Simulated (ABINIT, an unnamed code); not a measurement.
**Al3BC (P6_3/mmc): G0W0 on several meshes in ABINIT**

How does the mesh move the gap of Al3BC (P6_3/mmc)?

Method: PBEsol and many-body steps on it, plane waves, in ABINIT 10.8.3.

### Step 1. Starting point

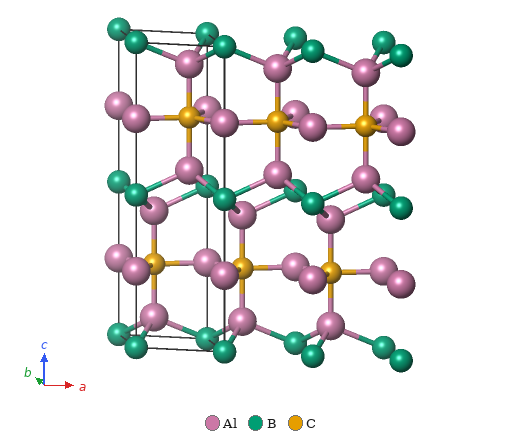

The starting structure, seen slightly off an axis (aluminium pink, boron teal, carbon orange). 3×1×1 cells are drawn. Bonds to atoms that aren't drawn are left out. Some periodic images of atoms are drawn too.

The cell and positions are those that the Materials Project relaxed with its own functionals (PBE, PBE+U or r2SCAN), kept fixed.

### Step 2. Empty states on the mesh, 3×3×1 mesh, 231 bands

This step: ABINIT 10.8.3; DFT, PBEsol, plane waves, norm-conserving pseudopotentials.

The sums over transitions need many empty states on a uniform mesh; this step solves for them.

run.abi

```
acell 3*1.0 Angstrom
rprim 
  3.481176662135 0.000000000017 0.000000000000
  -1.740588331082 3.014787424462 0.000000000000
  0.000000000000 0.000000000000 11.468372060000
ntypat 3
znucl 13 5 6
natom 10
typat 1 1 1 1 1 1 2 2 3 3
xred 
  0.666666666667 0.333333333333 0.924244960000
  0.333333333333 0.666666666667 0.075755040000
  0.333333333333 0.666666666667 0.424244960000
  0.666666666667 0.333333333333 0.575755040000
  0.000000000000 0.000000000000 0.750000000000
  0.000000000000 0.000000000000 0.250000000000
  0.000000000000 0.000000000000 0.000000000000
  0.000000000000 0.000000000000 0.500000000000
  0.333333333333 0.666666666667 0.250000000000
  0.666666666667 0.333333333333 0.750000000000
pp_dirpath "pseudos"
pseudos "Al.upf, B.upf, C.upf"
ecut 37
ngkpt 3 3 1
nshiftk 1
shiftk 0 0 0
kptopt 1
chksymbreak 0
iscf -2
irdden 1
istwfk *1
nband 231
nbdbuf 20
tolwfr 1e-09
nstep 60
prtvol 0
indata_prefix "in"
outdata_prefix "out"
tmpdata_prefix "tmp"
```

The run is started by

```bash
OMP_NUM_THREADS=1 mpirun -n 4 abinit run.abi > log
```

Numbers of over 12 decimals in the logs are rounded to 6 here.

The program printed:

```text
.Version 10.8.3 of ABINIT. v10.8.2 released Aug 2026.

 Symmetries : space group P6_3/m m c (#194); Bravais hP (primitive hexag.)
[... echo of the input left out ...]
== DATASET  1 ==================================================================
-   mpi_nproc: 4, omp_nthreads: 1 (-1 if OMP is not activated)
-    --> not optimal distribution: autoparal keyword recommended in input file <--

--- !DatasetInfo
iteration_state: {dtset: 1, }
dimensions: {natom: 10, nkpt: 3, mband: 231, nsppol: 1, nspinor: 1, nspden: 1, mpw: 8811, }
cutoff_energies: {ecut:  37.0, pawecutdg:  -1.0, }
[...]
2.62957    2.63469    2.65978    2.65978    2.66666    2.67212    2.68530    2.68530
   2.77483    2.79407    2.82412    2.82413    2.82808    2.83812    2.85269    2.85271
   2.85340    2.85342    2.92239    2.92251    2.92286    2.93537    2.94214
 prteigrs : prtvol=0 or 1, do not print more k-points.

== END DATASET(S) ==============================================================
================================================================================

 -outvars: echo values of variables after computation  --------
            nband         231
             nkpt           3
          spgroup         194
 [... the other variables as echoed above ...]

 Calculation completed.
```

Elapsed: 2 min, on 4 MPI ranks of Arm Neoverse V1, shared host; peak memory 0.5 GiB.

Numbers from this step:

* gap: 1.055 eV
* k of the valence top: 0, 0, 0
* k of the conduction bottom: 0.3333, 0, 0
* least direct gap: 1.610 eV
* k points computed: 3
* lowest point of the top converged band, above the valence top: 64.3884 eV

On this mesh the gap is 1.055 eV.

The density comes from a self-consistent run that is not shown.

### Step 3. Screening, 3×3×1 mesh, 95 bands, screening to 114.3 eV

The RPA dielectric matrix is built and inverted for each q.

This step: RPA screening on PBEsol, plane waves, norm-conserving pseudopotentials.

Edit run.abi of step 2 so:

```diff
@@ -28,10 +28,11 @@
 chksymbreak 0
-iscf -2
-irdden 1
 istwfk *1
-nband 231
-nbdbuf 20
-tolwfr 1e-09
-nstep 60
-prtvol 0
+occopt 1
+irdwfk 1
+optdriver 3
+nband 95
+ecuteps 4.2
+inclvkb 2
+awtr 1
+symchi 1
 indata_prefix "in"
```

The program printed:

```text
.Version 10.8.3 of ABINIT. v10.8.2 released Aug 2026.

 Symmetries : space group P6_3/m m c (#194); Bravais hP (primitive hexag.)
[... echo of the input left out ...]
== DATASET  1 ==================================================================
-   mpi_nproc: 4, omp_nthreads: 1 (-1 if OMP is not activated)

--- !DatasetInfo
iteration_state: {dtset: 1, }
dimensions: {natom: 10, nkpt: 3, mband: 95, nsppol: 1, nspinor: 1, nspden: 1, mpw: 8811, }
cutoff_energies: {ecut:  37.0, pawecutdg:  -1.0, }
electrons: {nelect:   3.20000000E+01, charge:   0.00000000E+00, occopt:   1.00000000E+00, tsmear:   1.00000000E-02, }

 SCREENING: Calculation of the susceptibility and dielectric matrices

 Based on a program developped by R.W. Godby, V. Olevano, G. Onida, and L. Reining.
 Incorporated in ABINIT by V. Olevano, G.-M. Rignanese, and M. Torrent.
.Using double precision arithmetic ; gwpc =  8

[... cell and pseudopotentials left out ...]
--------------------------------------------------------------------------------

 ==== K-mesh for the wavefunctions ====
 Number of points in the irreducible wedge :     3
[... list of points left out ...]
 Together with 24 symmetry operations and time-reversal symmetry
 yields     9 points in the full Brillouin Zone.

 ==== Q-mesh for the screening function ====
 Number of points in the irreducible wedge :     3
[... list of points left out ...]
 Together with 24 symmetry operations and time-reversal symmetry
 yields     9 points in the full Brillouin Zone.

 setmesh: FFT mesh size selected  =    24x   24x   80
          total number of points  =        46080

 vcoul_init : cutoff-mode = AUXILIARY_FUNCTION
 q-points for optical limit:   1
     1)      0.000010    0.000020    0.000030

- screening: taking advantage of time-reversal symmetry
- Maximum band index for partially occupied states nbvw = 16
- Remaining bands to be divided among processors   nbcw = 79
- Number of bands treated by each node ~19

 Number of electrons calculated from density =   32.0000; Expected =   32.0000
 average of density, n =  0.039398
 r_s =    1.8231
 omega_plasma =   19.1465 [eV]

 calculating chi0 at frequencies [eV] :
  1    0.000000E+00    0.000000E+00
  2    0.000000E+00    1.914653E+01

--------------------------------------------------------------------------------
  q-point number  1        q = ( 0.000000, 0.000000, 0.000000) [r.l.u.]
--------------------------------------------------------------------------------
[... chi0 elements left out ...]
 For q-point:  0.000010 0.000020 0.000030
  dielectric constant =  17.8936
  dielectric constant without local fields =  19.8022

  Average fulfillment of the sum rule on Im[epsilon] for q-point    1 :     73.79  [%]
[... wings left out ...]
  q-point number  2        q = ( 0.333333, 0.000000, 0.000000) [r.l.u.]
--------------------------------------------------------------------------------
[... chi0 elements left out ...]
  Average fulfillment of the sum rule on Im[epsilon] for q-point    2 :     71.26  [%]

 [... 1 further q-points ...]
```

Run time: 19 s. Hardware: 4 MPI ranks; peak memory 1 GiB.

Numbers from this step:

* ε∞ with local fields, on this mesh, along the program's q direction: 17.89
* the same without local fields: 19.80
* plasma frequency: 19.15 eV
* plane waves in the screening matrix: 301

Local fields lower ε∞ by 10 %. On a Γ-centred mesh this coarse the value itself is usually too large, while a short band sum pulls it down.

### Step 4. 3×3×1

The self-energy is evaluated for the states that the input lists, and the levels follow from it, in one-shot runs by the linearised quasiparticle equation.

This step: G0W0 on PBEsol, plane waves, norm-conserving pseudopotentials.

Edit run.abi of step 3 so:

```diff
@@ -31,8 +31,17 @@
 irdwfk 1
-optdriver 3
+optdriver 4
 nband 95
+gwcalctyp 0
+ecutsigx 37
+symsigma 1
+nkptgw 2
+kptgw 
+  0.0000000000 0.0000000000 0.0000000000
+  0.3333333333 0.0000000000 0.0000000000
+bdgw 
+  15 18
+  15 18
 ecuteps 4.2
-inclvkb 2
-awtr 1
-symchi 1
+irdscr 1
+ppmodel 1
 indata_prefix "in"
```

The program printed:

```text
.Version 10.8.3 of ABINIT. v10.8.2 released Aug 2026.

 Symmetries : space group P6_3/m m c (#194); Bravais hP (primitive hexag.)
[... echo of the input left out ...]
== DATASET  1 ==================================================================
-   mpi_nproc: 4, omp_nthreads: 1 (-1 if OMP is not activated)

--- !DatasetInfo
iteration_state: {dtset: 1, }
dimensions: {natom: 10, nkpt: 3, mband: 95, nsppol: 1, nspinor: 1, nspden: 1, mpw: 8811, }
cutoff_energies: {ecut:  37.0, pawecutdg:  -1.0, }
electrons: {nelect:   3.20000000E+01, charge:   0.00000000E+00, occopt:   1.00000000E+00, tsmear:   1.00000000E-02, }

 SIGMA: Calculation of the GW corrections

 Based on a program developped by R.W. Godby, V. Olevano, G. Onida, and L. Reining.
 Incorporated in ABINIT by V. Olevano, G.-M. Rignanese, and M. Torrent.
.Using double precision arithmetic ; gwpc =  8

[... cell and pseudopotentials left out ...]
--------------------------------------------------------------------------------

 ==== K-mesh for the wavefunctions ====
 Number of points in the irreducible wedge :     3
[... list of points left out ...]
 Together with 24 symmetry operations and time-reversal symmetry
 yields     9 points in the full Brillouin Zone.

 ==== Q-mesh for screening function ====
 Number of points in the irreducible wedge :     3
[... list of points left out ...]
 Together with 24 symmetry operations and time-reversal symmetry
 yields     9 points in the full Brillouin Zone.

 vcoul_init : cutoff-mode = AUXILIARY_FUNCTION
 q-points for optical limit:   1
     1)      0.000010    0.000020    0.000030
 setmesh: FFT mesh size selected  =    32x   32x  120
          total number of points  =       122880

 Number of electrons calculated from density =   32.0000; Expected =   32.0000
 average of density, n =  0.039398
 r_s =    1.8231
 omega_plasma =   19.1465 [eV]

 === KS Band Gaps ===
  >>>> For spin  1
   Minimum direct gap =   1.6099 [eV], located at k-point      :   0.0000  0.0000  0.0000
   Fundamental gap    =   1.0547 [eV], Top of valence bands at :   0.0000  0.0000  0.0000
                                       Bottom of conduction at :   0.3333  0.0000  0.0000
 SIGMA fundamental parameters:
 PLASMON POLE MODEL  1
 number of plane-waves for SigmaX                 8657
 number of plane-waves for SigmaC and W            301
 number of plane-waves for wavefunctions          8657
 number of bands                                    95
 number of independent spin polarizations            1
 number of spinorial components                      1
 number of k-points in IBZ                           3
 number of q-points in IBZ                           3
 number of symmetry operations                      24
 number of k-points in BZ                            9
 number of q-points in BZ                            9
 number of frequencies for dSigma/dE                 9
 frequency step for dSigma/dE [eV]                0.25
 number of omega for Sigma on real axis              0
 max omega for Sigma on real axis  [eV]           0.00
 zcut for avoiding poles [eV]                     0.10

 EPSILON^-1 parameters (SCR file):
 dimension of the eps^-1 matrix on file            301
 dimension of the eps^-1 matrix used               301
 number of plane-waves for wavefunctions          8657
 number of bands                                    95
 number of q-points in IBZ                           3
 number of frequencies                               2
 number of real frequencies                          1
 number of imag frequencies                          1

 matrix elements of self-energy operator (all in [eV])

 Perturbative Calculation

--- !SelfEnergy_ee
iteration_state: {dtset: 1, }
kpoint     : [   0.000,    0.000,    0.000, ]
spin       : 1
KS_gap     :    1.610
QP_gap     :    2.023
Delta_QP_KS:    0.414
data: !SigmaeeData |
     Band     E0 <VxcDFT>   SigX SigC(E0)      Z dSigC/dE  Sig(E)    E-E0       E
       15   7.988 -12.145 -14.221   2.242   0.775  -0.290 -12.016   0.128   8.116
       16   7.988 -12.145 -14.221   2.242   0.775  -0.290 -12.016   0.128   8.116
       17   9.598 -11.093  -6.567  -3.837   0.786  -0.272 -10.551   0.542  10.139
       18  11.460 -10.660  -5.447  -4.450   0.787  -0.271 -10.060   0.600  12.060

--- !SelfEnergy_ee
iteration_state: {dtset: 1, }
kpoint     : [   0.333,    0.000,    0.000, ]
spin       : 1
KS_gap     :    2.266
QP_gap     :    2.701
Delta_QP_KS:    0.434
data: !SigmaeeData |
     Band     E0 <VxcDFT>   SigX SigC(E0)      Z dSigC/dE  Sig(E)    E-E0       E
       15   6.252 -11.848 -13.935   2.202   0.775  -0.290 -11.759   0.089   6.341
       16   6.776 -12.244 -14.848   2.648   0.770  -0.298 -12.210   0.034   6.811
       17   9.042  -9.659  -5.304  -3.766   0.796  -0.256  -9.190   0.469   9.511
       18   9.511  -9.906  -5.623  -3.687   0.794  -0.259  -9.432   0.473   9.985

== END DATASET(S) ==============================================================
================================================================================

 -outvars: echo values of variables after computation  --------
           etotal      0.0000000000E+00
            nband          95
             nkpt           3
          spgroup         194
 [... the other variables as echoed above ...]

 Calculation completed.
```

Elapsed: 9.6 s, on 4 MPI ranks; peak memory 0.75 GiB.

This step gave:

| Property | Result |
| --- | --- |
| G0W0 gap on the points computed | 1.395 eV |
| starting gap on the mesh | 1.055 eV |
| k of the valence top | 0, 0, 0 |
| k of the conduction bottom | 0.3333, 0, 0 |
| Z at the valence top | 0.775 |
| Z at the conduction bottom | 0.796 |
| least direct G0W0 gap on the computed points | 2.023 eV |

The gap on the mesh goes from 1.05 eV to 1.39 eV, a correction of +0.34 eV.

### Step 5. Empty states on the mesh, 6×6×2 mesh, 103 bands

This step: DFT, PBEsol, plane waves, norm-conserving pseudopotentials.

Edit run.abi of step 4 so:

```diff
@@ -23,3 +23,3 @@
 ecut 37
-ngkpt 3 3 1
+ngkpt 6 6 2
 nshiftk 1
@@ -28,20 +28,10 @@
 chksymbreak 0
+iscf -2
+irdden 1
 istwfk *1
-occopt 1
-irdwfk 1
-optdriver 4
-nband 95
-gwcalctyp 0
-ecutsigx 37
-symsigma 1
-nkptgw 2
-kptgw 
-  0.0000000000 0.0000000000 0.0000000000
-  0.3333333333 0.0000000000 0.0000000000
-bdgw 
-  15 18
-  15 18
-ecuteps 4.2
-irdscr 1
-ppmodel 1
+nband 103
+nbdbuf 8
+tolwfr 1e-09
+nstep 60
+prtvol 0
 indata_prefix "in"
```

The program printed:

```text
.Version 10.8.3 of ABINIT. v10.8.2 released Aug 2026.

 Symmetries : space group P6_3/m m c (#194); Bravais hP (primitive hexag.)
[... echo of the input left out ...]
== DATASET  1 ==================================================================
-   mpi_nproc: 4, omp_nthreads: 1 (-1 if OMP is not activated)

--- !DatasetInfo
iteration_state: {dtset: 1, }
dimensions: {natom: 10, nkpt: 14, mband: 103, nsppol: 1, nspinor: 1, nspden: 1, mpw: 8811, }
cutoff_energies: {ecut:  37.0, pawecutdg:  -1.0, }
[...]
1.38486    1.38706    1.41020    1.41020    1.43659    1.43659    1.45938    1.46990
   1.49319    1.49319    1.51083    1.51083    1.52894    1.52894    1.53535    1.56680
   1.56680    1.57544    1.60766    1.63560    1.65615    1.65884    1.66037
 prteigrs : prtvol=0 or 1, do not print more k-points.

== END DATASET(S) ==============================================================
================================================================================

 -outvars: echo values of variables after computation  --------
            nband         103
             nkpt          14
          spgroup         194
 [... the other variables as echoed above ...]

 Calculation completed.
```

The job ended after 2.2 min (4 MPI ranks; peak memory 0.56 GiB).

This step gave:

```yaml
gap: 0.3706 eV
k_of_the_valence_top: 0, 0, 0
k_of_the_conduction_bottom: 0.5, 0, 0
least_direct_gap: 1.610 eV
k_points_computed: 14
lowest_point_of_the_top_converged_band_above_the_valence_top: 31.49 eV
```

On this mesh the gap is 0.371 eV.

### Step 6. Screening, 6×6×2 mesh, 95 bands, screening to 114.3 eV

This step: RPA screening on PBEsol, plane waves, norm-conserving pseudopotentials.

Edit run.abi of step 5 so:

```diff
@@ -28,10 +28,11 @@
 chksymbreak 0
-iscf -2
-irdden 1
 istwfk *1
-nband 103
-nbdbuf 8
-tolwfr 1e-09
-nstep 60
-prtvol 0
+occopt 1
+irdwfk 1
+optdriver 3
+nband 95
+ecuteps 4.2
+inclvkb 2
+awtr 1
+symchi 1
 indata_prefix "in"
```

The program printed:

```text
.Version 10.8.3 of ABINIT. v10.8.2 released Aug 2026.

 Symmetries : space group P6_3/m m c (#194); Bravais hP (primitive hexag.)
[... echo of the input left out ...]
== DATASET  1 ==================================================================
-   mpi_nproc: 4, omp_nthreads: 1 (-1 if OMP is not activated)

--- !DatasetInfo
iteration_state: {dtset: 1, }
dimensions: {natom: 10, nkpt: 14, mband: 95, nsppol: 1, nspinor: 1, nspden: 1, mpw: 8811, }
cutoff_energies: {ecut:  37.0, pawecutdg:  -1.0, }
electrons: {nelect:   3.20000000E+01, charge:   0.00000000E+00, occopt:   1.00000000E+00, tsmear:   1.00000000E-02, }

 SCREENING: Calculation of the susceptibility and dielectric matrices

 Based on a program developped by R.W. Godby, V. Olevano, G. Onida, and L. Reining.
 Incorporated in ABINIT by V. Olevano, G.-M. Rignanese, and M. Torrent.
.Using double precision arithmetic ; gwpc =  8

[... cell and pseudopotentials left out ...]
--------------------------------------------------------------------------------

 ==== K-mesh for the wavefunctions ====
 Number of points in the irreducible wedge :    14
[... list of points left out ...]
 Together with 24 symmetry operations and time-reversal symmetry
 yields    72 points in the full Brillouin Zone.

 ==== Q-mesh for the screening function ====
 Number of points in the irreducible wedge :    14
[... list of points left out ...]
 Together with 24 symmetry operations and time-reversal symmetry
 yields    72 points in the full Brillouin Zone.

 setmesh: FFT mesh size selected  =    24x   24x   80
          total number of points  =        46080

 vcoul_init : cutoff-mode = AUXILIARY_FUNCTION
 q-points for optical limit:   1
     1)      0.000010    0.000020    0.000030

- screening: taking advantage of time-reversal symmetry
- Maximum band index for partially occupied states nbvw = 16
- Remaining bands to be divided among processors   nbcw = 79
- Number of bands treated by each node ~19

 Number of electrons calculated from density =   32.0000; Expected =   32.0000
 average of density, n =  0.039398
 r_s =    1.8231
 omega_plasma =   19.1465 [eV]

 calculating chi0 at frequencies [eV] :
  1    0.000000E+00    0.000000E+00
  2    0.000000E+00    1.914653E+01

--------------------------------------------------------------------------------
  q-point number  1        q = ( 0.000000, 0.000000, 0.000000) [r.l.u.]
--------------------------------------------------------------------------------
[... chi0 elements left out ...]
 For q-point:  0.000010 0.000020 0.000030
  dielectric constant =  12.5591
  dielectric constant without local fields =  13.7426

  Average fulfillment of the sum rule on Im[epsilon] for q-point    1 :     73.99  [%]
[... wings left out ...]
  q-point number  2        q = ( 0.166667, 0.000000, 0.000000) [r.l.u.]
--------------------------------------------------------------------------------
[... chi0 elements left out ...]
  Average fulfillment of the sum rule on Im[epsilon] for q-point    2 :     79.28  [%]

 [... 12 further q-points ...]
```

It took 3.6 min on 4 MPI ranks; peak memory 2.4 GiB; 14 min of CPU time.

Numbers from this step:

| Property | Result |
| --- | --- |
| ε∞ with local fields, on this mesh, along the program's q direction | 12.56 |
| the same without local fields | 13.74 |
| plasma frequency | 19.15 eV |
| plane waves in the screening matrix | 301 |

[end of part 1 of 2]

[Paths, hosts, dates, memory and timing lines, banners, echoed tables and standing remarks are left out of the program output.]

[Logs are printed without paths, hosts, clocks, repeated set-up lines and the standing remarks that a program may print on its own settings, such as how far it seeks lower states.]

[Runs of the session that timed out or met a known fault of the program may be left out.]

[Hosts, paths, dates, database ids (printed as entryN), source tags and the programs' standing remarks are cut or masked in the printed files.]

[G0W0 gaps are taken among the corrected bands and points alone; a level outside them can change the order at an edge.]

[Where the unnamed code stands beside ABINIT at settings called matched, ABINIT's density can come from a denser mesh and the files from another edition; pairs whose starting gaps differed by over 0.03 eV were left out, so agreement reads better than it is.]
